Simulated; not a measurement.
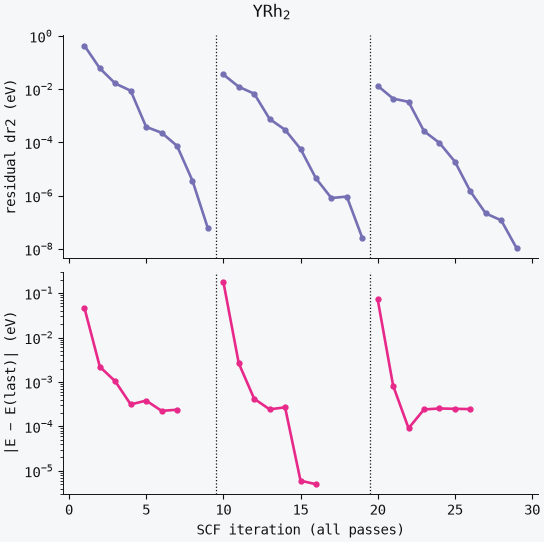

The plot shows the SCF iterations of a calculation: density residual dr2, distance of the Harris–Foulkes energy from its last value in each pass. Each stretch between dotted lines is the SCF of one geometry step of a relaxation. Energy differences below 3 × 10⁻⁶ eV aren't drawn. The starting density is a sum of atomic densities corrected by a trained network.

The run: YRh2 (Imma, 6 atoms in the cell), by DFT r2SCAN, scalar-relativistic, plane waves, PAW; cutoff 500 eV, 8×8×8 k-mesh, Gaussian smearing of 0.1 eV.

Question: Did the calculation converge?

Answer: It was still iterating, at step 29, when the time limit ended it. There are 3 passes, of 9, 10 and 10 iterations. In pass 3, the residual is still falling at the last step (down to 1.1 × 10⁻⁸).

Timing: the r2SCAN cell relaxation behind this (6 atoms in its input) was stopped at its time limit after 9 min of wall time on one thread of Arm Neoverse N1, with a peak memory of 1.2 GiB. The host was shared with other jobs. The program was a development build.
